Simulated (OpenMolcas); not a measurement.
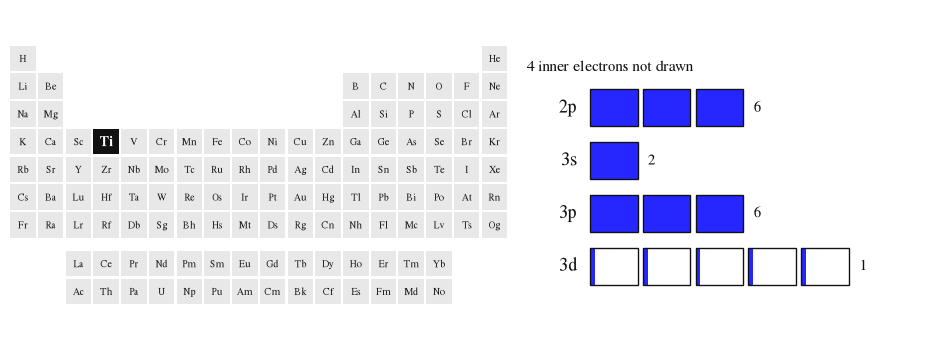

Left, the place of titanium in the periodic table; right, the outer shells of the leading configuration of the lowest level: a box for each of the 2l + 1 orbitals, shaded by the share of the shell that is filled, with the electron count at the right.

Ti³⁺: multiconfigurational calculation

- system: Ti³⁺, among 5 point charges of −0.98 e at 2.11 Å, square pyramid (C4v), axial distortion 0.98, whose field is part of the energies.
- method: state-averaged CASSCF, active space 1 electron in the shell 3d, basis ANO-RCC-VDZP, DKH2 scalar Hamiltonian, spin-orbit coupling by RASSI with atomic mean-field integrals (OpenMolcas)

## Log (extracts)
```
--- SEWARD ---
Basis set label: TI.ANO-RCC...5S4P2D1F.

      Electronic valence basis set:
      ------------------
      Associated Effective Charge  22.000000 au
      Associated Actual Charge     22.000000 au
      Nuclear Model: Point charge

      Shell  nPrim  nBasis  Cartesian Spherical Contaminant
         s      21       5        X
         p      15       4        X
         d      10       2                 X
         f       6       1                 X
                  Relativistic Douglas-Kroll-Hess integrals:
                    - DKH order of Hamiltonian: 2
                    - DKH order of Properties : 0
                  Atomic mean-field integrals
--- RASSCF ---
Wave function specifications:
      -----------------------------

      Number of closed shell electrons          18
      Number of electrons in active shells       1
      Max number of holes in RAS1 space          0
      Max nr of electrons in RAS3 space          0
      Number of inactive orbitals                9
      Number of active orbitals                  5
      Number of secondary orbitals              20
      Spin quantum number                      0.5
      State symmetry                             1
Orbital specifications:
      -----------------------

      Symmetry species                           1
                                                 a
      Frozen orbitals                            0
      Inactive orbitals                          9
      Active orbitals                            5
      RAS1 orbitals                              0
      RAS2 orbitals                              5
      RAS3 orbitals                              0
      Secondary orbitals                        20
      Deleted orbitals                           0
      Number of basis functions                 34
      Number of CSFs                             5
      Number of root(s) required                 5
      Iter CI   SX   CI       RASSCF       Energy    max ROT     max BLB   max BLB  Level Ln srch  Step   QN
          iter iter root      energy       change     param      element    value   shift minimum  type update
 Nr of preliminary CI iterations:   1
        1   1    7    0  -854.70133581    0.00E+00  -2.15E-01*   8  21 1 -2.37E-01*  0.30   0.00    SX    NO
        2   1    7    0  -854.78540557   -8.41E-02*  1.69E-02    9  22 1  5.97E-02*  0.40   0.00    SX    NO
        3   1    6    0  -854.78732167   -1.92E-03*  6.76E-03    9  22 1  4.27E-03*  0.39   0.00    SX    NO
        4   1    5    0  -854.78739911   -7.74E-05* -1.16E-03    9  22 1  2.02E-03*  0.40   0.00    SX    NO
        5   1    5    0  -854.78740337   -4.26E-06* -4.48E-04    9  22 1  3.82E-04*  0.40   1.32    QN   YES
        6   1    5    0  -854.78740368   -3.09E-07* -4.25E-05    9  12 1  5.95E-05   0.40   1.02    QN   YES
        7   1    4    0  -854.78740368   -3.16E-09  -1.62E-05    9  12 1  2.36E-05   0.40   1.50    QN   YES
      Convergence after  7 iterations
        8   1    4    0  -854.78740368   -5.23E-10  -1.62E-05    9  15 1 -2.15E-06   0.40   1.50    QN   YES
      Natural orbitals and occupation numbers for root  1
      sym 1:   0.000000   1.000000  -0.000000  -0.000000   0.000000
      Natural orbitals and occupation numbers for root  2
      sym 1:   0.000000   0.000000  -0.000000   1.000000   0.000000
      Natural orbitals and occupation numbers for root  3
      sym 1:  -0.000000  -0.000000   1.000000   0.000000   0.000000
::    RASSCF root number  1 Total energy:   -854.79465111
::    RASSCF root number  2 Total energy:   -854.79465111
::    RASSCF root number  3 Total energy:   -854.79129105
::    RASSCF root number  4 Total energy:   -854.78450342
::    RASSCF root number  5 Total energy:   -854.77192172
--- RASSI ---
SPIN-FREE ENERGIES:
  (Shifted by EMIN (a.u.) =       -854.7946511057)

 SF State       Relative EMIN(au)   Rel lowest level(eV)    D:o, cm**(-1)      L_eff

     1             0.0000000000        0.0000000000              0.0000         2.0
     2             0.0000000000        0.0000000000              0.0000         2.0
     3             0.0033600548        0.0914317480            737.4468         2.0
     4             0.0101476891        0.2761326882           2227.1603         2.0
     5             0.0227293837        0.6184980402           4988.5231         2.0
     Dipole printing threshold changed to   1.00000000E+00

++ Dipole transition strengths (spin-free states):
   -----------------------------------------------
     for osc. strength at least  1.00000000E+00

  ( Max oscillator strength is only    8.3027233592455609E-007 )
--
Eigenvalues of complex Hamiltonian:
   -----------------------------------
  (Shifted by EMIN (a.u.) =       -854.7946511057)

 SO State       Relative EMIN(au)   Rel lowest level(eV)    D:o, cm**(-1)     J-value

     1            -0.0005299292        0.0000000000              0.0000         1.7
     2            -0.0005299292        0.0000000000              0.0000         1.7
     3             0.0003092651        0.0228356407            184.1819         1.8
     4             0.0003092651        0.0228356407            184.1819         1.8
     5             0.0035446561        0.1108751140            894.2681         2.3
     6             0.0035446561        0.1108751140            894.2681         2.3
     7             0.0101353496        0.2902170196           2340.7581         1.2
     8             0.0101353496        0.2902170196           2340.7581         1.2
     9             0.0227777861        0.6342352434           5115.4522         1.2
    10             0.0227777861        0.6342352434           5115.4522         1.2
Weights of the five most important spin-orbit-free states for each spin-orbit state.

 SO State  Total energy (au)           Spin-free states, spin, and weights
 -------------------------------------------------------------------------------------------------------
    1        -0.000530       2 0.5  0.4773    1 0.5  0.4773    3 0.5  0.0453    5 0.5  0.0000    4 0.5  0.0000
    2        -0.000530       2 0.5  0.4773    1 0.5  0.4773    3 0.5  0.0453    5 0.5  0.0000    4 0.5  0.0000
    3         0.000309       2 0.5  0.4984    1 0.5  0.4984    4 0.5  0.0026    5 0.5  0.0006    3 0.5  0.0000
    4         0.000309       2 0.5  0.4984    1 0.5  0.4984    4 0.5  0.0026    5 0.5  0.0006    3 0.5  0.0000
    5         0.003545       3 0.5  0.9547    2 0.5  0.0227    1 0.5  0.0227    5 0.5  0.0000    4 0.5  0.0000
    6         0.003545       3 0.5  0.9547    2 0.5  0.0227    1 0.5  0.0227    5 0.5  0.0000    4 0.5  0.0000
    7         0.010135       4 0.5  0.9945    5 0.5  0.0029    2 0.5  0.0013    1 0.5  0.0013    3 0.5  0.0000
    8         0.010135       4 0.5  0.9945    5 0.5  0.0029    2 0.5  0.0013    1 0.5  0.0013    3 0.5  0.0000
    9         0.022778       5 0.5  0.9966    4 0.5  0.0030    2 0.5  0.0002    1 0.5  0.0002    3 0.5  0.0000
   10         0.022778       5 0.5  0.9966    4 0.5  0.0030    2 0.5  0.0002    1 0.5  0.0002    3 0.5  0.0000
 -------------------------------------------------------------------------------------------------------
```

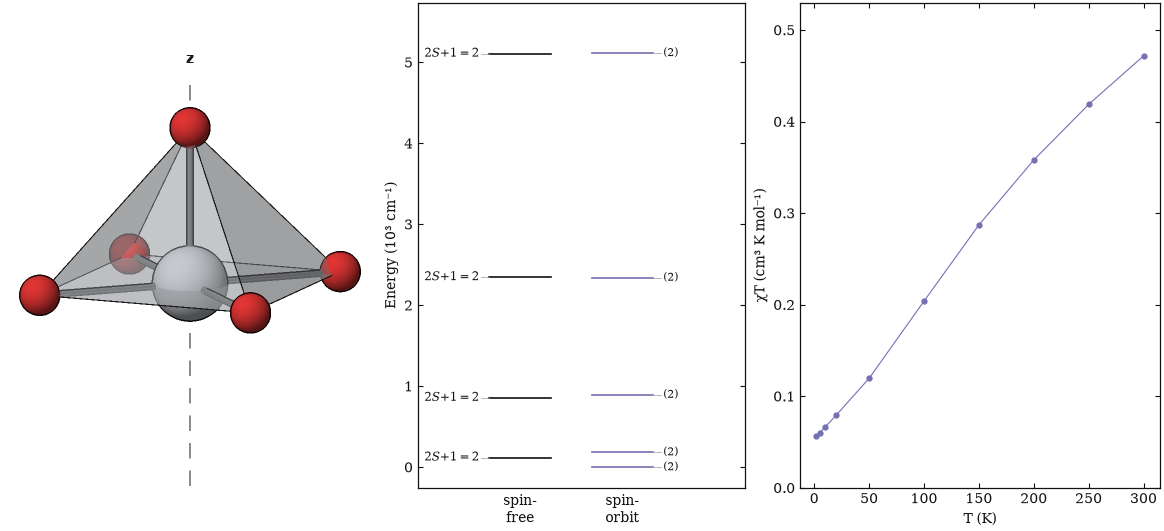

Ti³⁺ (3d) among 5 point charges of −0.98 e at 2.11 Å, arranged as: square pyramid (C4v), axial distortion 0.98, with its levels and susceptibility. Labels give the representation in O, Td, D4 or D3 as the site allows (double group for half-integer spin) where it could be assigned and, in brackets, the degeneracy; spin-free states, where drawn, share the zero of the spin-orbit levels. Powder susceptibility by Van Vleck's formula. The ground level is a Kramers doublet, 100 % from states of spin multiplicity 2. Its principal g values are 0.09, 0.92 and 0.92, easy-plane. The next level lies at 184 cm⁻¹. χT is 0.0562 cm³ K mol⁻¹ at 2 K and 0.472 at 300 K, an effective moment of 1.94 μB.

## Input file
```
&GATEWAY
Coord
1

Ti 0.0 0.0 0.0
Basis=ANO-RCC-VDZP
Group=NoSym
NoMove
AngMom=0.0 0.0 0.0
AMFI
XField
5 Angstrom 0
2.110000 0.000000 0.000000 -0.980000
0.000000 2.110000 0.000000 -0.980000
-2.110000 0.000000 0.000000 -0.980000
0.000000 -2.110000 0.000000 -0.980000
0.000000 0.000000 2.067800 -0.980000
&SEWARD
&RASSCF
FileOrb=start.orb
Symmetry=1
Spin=2
nActEl=1 0 0
Inactive=9
Ras2=5
CIRoot=5 5 1
SDav=5
CIMx=300
Iter=120 100
PrWF=0.3
OrbListing=Nothing
MaxOrb=0
>>> COPY $Project.JobIph JOB001
&RASSI
NrOfJobIphs=1 5
1 2 3 4 5
IphNames
JOB001
EJob
SpinOrbit
DIPRint=1.0
SOCoupling=1000.0
Subsets=2
Property=9
'ANGMOM' 1 'ANGMOM' 2 'ANGMOM' 3 'MLTPL  1' 1 'MLTPL  1' 2 'MLTPL  1' 3
'AMFI' 1 'AMFI' 2 'AMFI' 3
SOProperty=3
'ANGMOM' 1 'ANGMOM' 2 'ANGMOM' 3
```

The file start.orb holds starting orbitals from an earlier step. A driver script formed the levels outside the program, from RASSI's spin-orbit matrix and the active-space energies, averaged over the components of each term or state.

Launched with:
```bash
OMP_NUM_THREADS=1 MOLCAS_MEM=1689 MOLCAS_PROJECT=a pymolcas a.inp > a.log  # once for each step of the input, in one work folder
```

## Results in brief

- outcome: converged
- energy of the lowest spin-free term: −854.79465 hartree
- energy of the lowest spin-orbit level: −854.79518 hartree
- largest spread among components of a term: 0.0 cm⁻¹
- hardware: 1 thread of Arm Neoverse V2, 24 GiB of memory available, shared host
- wall time: 1.4 s

## Notes

To bear in mind: point charges lack covalency, field too small at true ligand charges.
